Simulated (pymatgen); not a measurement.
# X-ray and neutron powder patterns of PbS

PbS (space group P6̄m2, No. 187), a = 4.090 Å and c = 3.788 Å (computed by DFT). The two patterns below are simulations from the same structure, for Cu Kα₁ radiation (1.5406 Å) and neutrons of 2.41 Å (without magnetic scattering). The axis d doesn’t depend on the wavelength, so lines of the same planes stand at the same place.

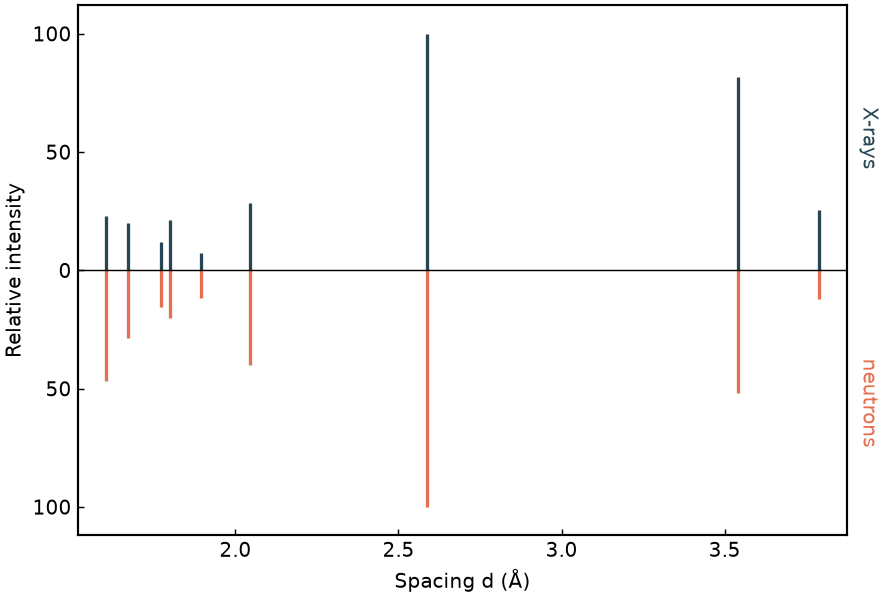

(101), at d = 2.587 Å, is the strongest line with both in the range shown. (100) goes from 82 % with X-rays to 52 % with neutrons. X-rays scatter from electrons, so Pb with 82 of them outweighs S with 16, and the atoms' scattering falls off towards small d. Neutrons scatter from nuclei, without such a fall-off, and with scattering lengths that have nothing to do with the number of electrons: 9.4 fm for Pb and 2.8 fm for S. The X-ray pattern was computed with B factors of 0.2 to 0.5 Å², the neutron pattern with B factors of 0.7 to 1.4 Å². Both patterns are scaled to their strongest line in the range shown; lines under about 1 % are missing. PbS normally takes another structure (Fm3̄m).

Wall times of the underlying runs (pymatgen, PbS), all on 1 thread of Arm Neoverse V1, shared host:

| run | wall time |
| --- | --- |
| X-ray powder pattern | 1.4 s |
| neutron powder pattern | 1.4 s |
